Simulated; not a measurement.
# CH₄Cl₂Ge: trial inputs and their diagnosis

3 inputs were typed for CH₄Cl₂Ge. Each is run as it stands; the log then has to tell whether the result can be used.

Computed with an electronic-structure code, Gaussian basis. Level: the settings change from run to run.

## 1. The geometry

The structure was relaxed beforehand with PBE0-D4 in a triple-zeta def2 set.

SMILES `[CH3][GeH]([Cl])[Cl]`, 8 atoms, charge 0, spin multiplicity 1.

Atoms are counted from 1 here; the program's logs count them from 0.

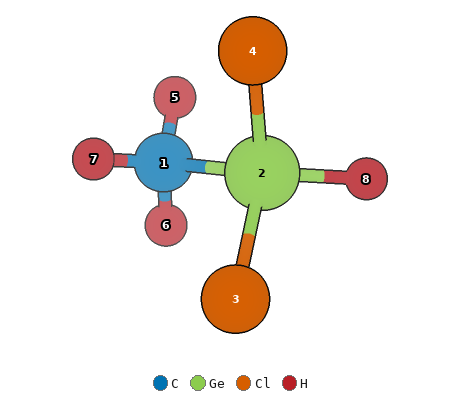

The geometry (carbon blue, germanium green, chlorine orange, hydrogen red); atoms are numbered from 1 in the order of the file.

## 2. Attempt 1

Contents of in.yaml:

```yaml
crystal:
  periodic: [false, false, false]
  atoms:
    - {symbol: C, position_ang: [-0.413645, 2.333864, -0.297997]}
    - {symbol: Ge, position_ang: [0.091696, -1.813742, 0.466198]}
    - {symbol: Cl, position_ang: [4.569771, -2.591240, 1.766442]}
    - {symbol: Cl, position_ang: [-0.650179, -4.204642, -3.544015]}
    - {symbol: H, position_ang: [-2.659630, 2.749500, -1.031806]}
    - {symbol: H, position_ang: [0.025639, 3.581161, 1.703712]}
    - {symbol: H, position_ang: [1.122499, 3.007231, -2.010780]}
    - {symbol: H, position_ang: [-1.883755, -3.187971, 2.825488]}
basis:
  gaussian: {orbitals: STO-3G}
hamiltonian: {xc: {name: SPW92}}
```

The run is started by

```bash
$ dft run in.yaml --threads 4 --pin off --events-out ev --progress --plain --max-ram 10444MiB
```

The log of the run:

```text
Functional definition: SPW92
  name "SPW92"
  cite "Dirac, Proc. Camb. Phil. Soc. 26, 376 (1930) doi:10.1017/S0305004100016108"
  cite "Slater, Phys. Rev. 81, 385 (1951) doi:10.1103/PhysRev.81.385"
  cite "Perdew & Wang, Phys. Rev. B 45, 13244 (1992) doi:10.1103/PhysRevB.45.13244"
  exchange = slater_x
  correlation = pw_c
455 factors; integrals over basis functions are off by at most 2.3e-5 eV
mean field evaluation 1: about -79678.3811 eV, gradient 2.5e2 eV
mean field evaluation 2: about -81227.5265 eV, gradient 2.4e1 eV
mean field evaluation 4: about -79658.3081 eV, gradient 2.5e2 eV
mean field evaluation 8: about -81264.6618 eV, gradient 1.3e2 eV
mean field evaluation 16: about -81488.0908 eV, gradient 9.0e1 eV
mean field evaluation 32: about -81507.2070 eV, gradient 2.8e-2 eV
mean field evaluation 64: about -81460.3880 eV, gradient 4.1e1 eV
mean field evaluation 96: about -81506.8891 eV, gradient 5.8e0 eV
mean field evaluation 128: about -81507.2050 eV, gradient 1.8e-1 eV
mean field evaluation 160: about -81507.2018 eV, gradient 4.9e-1 eV
mean field evaluation 192: about -81507.2102 eV, gradient 5.2e-3 eV
mean field evaluation 224: about -81507.2131 eV, gradient 1.0e-5 eV
mean field evaluation 256: about -81507.1935 eV, gradient 9.5e-2 eV
mean field evaluation 288: about -81506.5094 eV, gradient 1.2e1 eV
mean field evaluation 320: about -81448.5891 eV, gradient 8.6e1 eV
mean field evaluation 352: about -81507.2116 eV, gradient 2.0e-1 eV
mean field evaluation 384: about -81507.1915 eV, gradient 3.9e-1 eV
mean field evaluation 416: about -81507.0928 eV, gradient 4.5e0 eV
mean field evaluation 448: about -81507.2065 eV, gradient 4.1e-2 eV
mean field evaluation 480: about -81506.7280 eV, gradient 6.0e0 eV
mean field evaluation 512: about -81507.0432 eV, gradient 5.3e0 eV
mean field -81507.21306097 eV, -2995.3348324173 hartree, gradient 2.3e-6 eV, S^2 0.000000; 20 other end points of the search recorded, 0 dependent functions left out
reference -81507.21309870 eV, -2995.3348338038 hartree; 38, 38 occupied and 7, 7 virtual orbitals, 455 factors
Total energy: -81507.21309870 eV, -2995.3348338038 hartree
```

Wall time 2.7 s (4 threads of AMD EPYC 9R45, shared host).

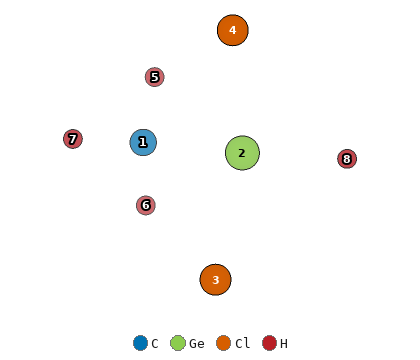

The geometry of this input.

What is wrong: It ended without an error, which proves nothing about the input. The geometry is stretched to more than twice its size. The shortest distance is 2.40 Å (C1–H7), against 1.09 Å in the relaxed molecule. Its energy is no property of the relaxed molecule. To mend it, use the relaxed coordinates.

## 3. Attempt 2

Contents of in.yaml:

```yaml
crystal:
  periodic: [false, false, false]
  atoms:
    - {symbol: C, position_ang: [-0.131614, 0.636508, -0.094817]}
    - {symbol: Ge, position_ang: [0.025008, -0.577100, 0.127145]}
    - {symbol: Cl, position_ang: [1.246301, -0.824485, 0.562050]}
    - {symbol: Cl, position_ang: [-0.177321, -1.337841, -0.966550]}
    - {symbol: H, position_ang: [-0.846246, 0.874841, -0.281402]}
    - {symbol: H, position_ang: [0.008158, 0.976680, 0.464649]}
    - {symbol: H, position_ang: [0.357159, 0.820154, -0.548394]}
    - {symbol: H, position_ang: [-0.599377, -1.014354, 0.770588]}
basis:
  gaussian: {orbitals: def2-TZVP, fitting: {mean_field: cc-pVTZ-jkfit}}
hamiltonian: {xc: {name: HSE06}, dispersion: d3bjatm}
output: {forces: true}
```

Same command.

The log of the run:

```text
Functional definition: HSE06
  name "HSE06"
  cite "Heyd, Scuseria & Ernzerhof, J. Chem. Phys. 118, 8207 (2003) doi:10.1063/1.1564060"
  cite "Krukau, Vydrov, Izmaylov & Scuseria, J. Chem. Phys. 125, 224106 (2006) doi:10.1063/1.2404663"
  cite "Heyd & Scuseria, J. Chem. Phys. 120, 7274 (2004) doi:10.1063/1.1668634"
  cite "Ernzerhof & Perdew, J. Chem. Phys. 109, 3313 (1998) doi:10.1063/1.476928"
  cite "Perdew, Burke & Ernzerhof, Phys. Rev. Lett. 77, 3865 (1996) doi:10.1103/PhysRevLett.77.3865"
  parent pbe
  parameter a = 0.25
  parameter omega = 0.11/bohr
  # The whole range is PBE's own exchange, as in plane waves. The composition of these papers is wPBEh.
  exchange = pbe_x - a*pbe_x_sr(omega) + a*exact_x_sr(omega)
  correlation = pbe_c
648 factors; integrals over basis functions are off by at most 3.4e-1 eV
648 factors; integrals over basis functions are off by at most 1.8e-7 eV
mean field evaluation 1: about -82540.7103 eV, gradient 1.1e2 eV
mean field evaluation 2: about -82522.5934 eV, gradient 1.4e2 eV
mean field evaluation 4: about -82560.5577 eV, gradient 1.3e1 eV
mean field evaluation 8: about -82560.6755 eV, gradient 1.7e-1 eV
mean field evaluation 16: about -82560.6756 eV, gradient 2.9e-5 eV
mean field -82560.67559918 eV, -3034.0488666340 hartree, gradient 2.9e-5 eV, S^2 0.000000; 0 other end points of the search recorded, 0 dependent functions left out
the calculation of the forces begins
reference -82560.67563062 eV, -3034.0488677895 hartree; 38, 38 occupied and 139, 139 virtual orbitals, 648 factors
Total energy: -82560.84891053 eV, -3034.0552357085 hartree
Atom 0 at    -0.131614     0.636508    -0.094817 Å, force   -30.640695    25.220584   -18.117548 eV/Å
Atom 1 at     0.025008    -0.577100     0.127145 Å, force   -59.723114    22.974296    35.550611 eV/Å
Atom 2 at     1.246301    -0.824485     0.562050 Å, force   115.766041   -22.139793    44.050640 eV/Å
Atom 3 at    -0.177321    -1.337841    -0.966550 Å, force   -19.776165   -63.424555   -92.934511 eV/Å
Atom 4 at    -0.846246     0.874841    -0.281402 Å, force   -24.541689     9.188968    -7.600210 eV/Å
Atom 5 at     0.008158     0.976680     0.464649 Å, force    11.219481    29.312401    45.249180 eV/Å
Atom 6 at     0.357159     0.820154    -0.548394 Å, force    32.565603    13.952341   -31.969488 eV/Å
Atom 7 at    -0.599377    -1.014354     0.770588 Å, force   -24.869461   -15.084243    25.771326 eV/Å
Dipole moment:    -0.155774     0.352918     0.076685 e Å
```

Run time: 1.1 s. Hardware: 4 threads of AMD EPYC 9R45, shared host; peak memory 0.58 GiB.

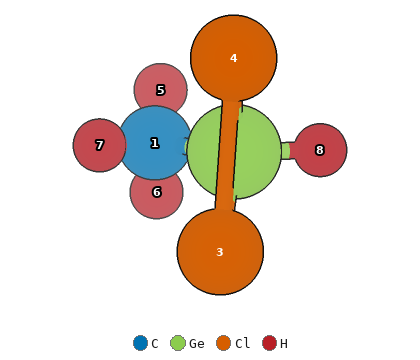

The geometry of this input.

**Diagnosis.** It ended without an error, which proves nothing about the input. The geometry is squeezed well below its size. The shortest distance is 0.67 Å (C1–H6), against 1.09 Å in the relaxed molecule. Its energy is no property of the relaxed molecule. Cure: use the relaxed coordinates.

## 4. Attempt 3

Contents of in.yaml:

```yaml
crystal:
  periodic: [false, false, false]
  atoms:
    - {symbol: C, position_ang: [-0.188021, 1.060847, -0.135453]}
    - {symbol: Ge, position_ang: [0.041680, -0.824428, 0.211908]}
    - {symbol: Cl, position_ang: [2.077168, -1.177836, 0.802928]}
    - {symbol: Cl, position_ang: [-0.295536, -1.911201, -1.610916]}
    - {symbol: H, position_ang: [-1.208923, 1.249773, -0.469003]}
    - {symbol: H, position_ang: [0.011654, 1.627801, 0.774414]}
    - {symbol: H, position_ang: [0.510227, 1.366923, -0.913991]}
    - {symbol: H, position_ang: [-0.856252, -1.449078, 1.284313]}
basis:
  gaussian: {orbitals: aug-pcseg-2}
magnetization: {spin_polarized: true, initial_magnetization: 2}
hamiltonian: {xc: {name: HF}}
correlation: {method: mp2, frozen_orbitals: {C: 9}}
scf: {lower_state_search: off}
output: {forces: true}
```

Launched as before.

The log of the run:

```text
Functional definition: HF
  name "HF"
  cite "Fock, Z. Phys. 61, 126 (1930) doi:10.1007/BF01340294"
  parent pbe
  exchange = exact_x
  correlation = 0
these checks for a lower state are left out or cut short: starts, cluster_reference, orbital_swaps, neighbouring_geometries, increment
Error: "frozen_orbitals" has no count for Ge
```

Wall time 0.05 s (4 threads of AMD EPYC 9R45, shared host).

**Diagnosis.** The program refused the input. Frozen orbitals are typed for one element alone, and the program wants a count for each. It also asks for charge 0 and multiplicity 3, another species or state than the molecule above. To mend it, leave frozen_orbitals out, or give every element a count that its core really has, and set charge and spin to those of the species named.

## 5. Summary

| attempt | level | ended | cause | time |
| --- | --- | --- | --- | --- |
| 1 | SPW92/STO-3G | converged | the geometry is stretched to more than twice its size | 2.7 s |
| 2 | HSE06/def2-TZVP | converged | the geometry is squeezed well below its size | 1.1 s |
| 3 | MP2/aug-pcseg-2 | refused | frozen orbitals are typed for one element alone, and the program wants a count for each | 0.05 s |

In words: 2 converged, 1 refused. A refusal costs next to no computing time. The dangerous case is the input that converges on a wrong geometry, charge, spin, basis or grid: often only a look at the input shows it.
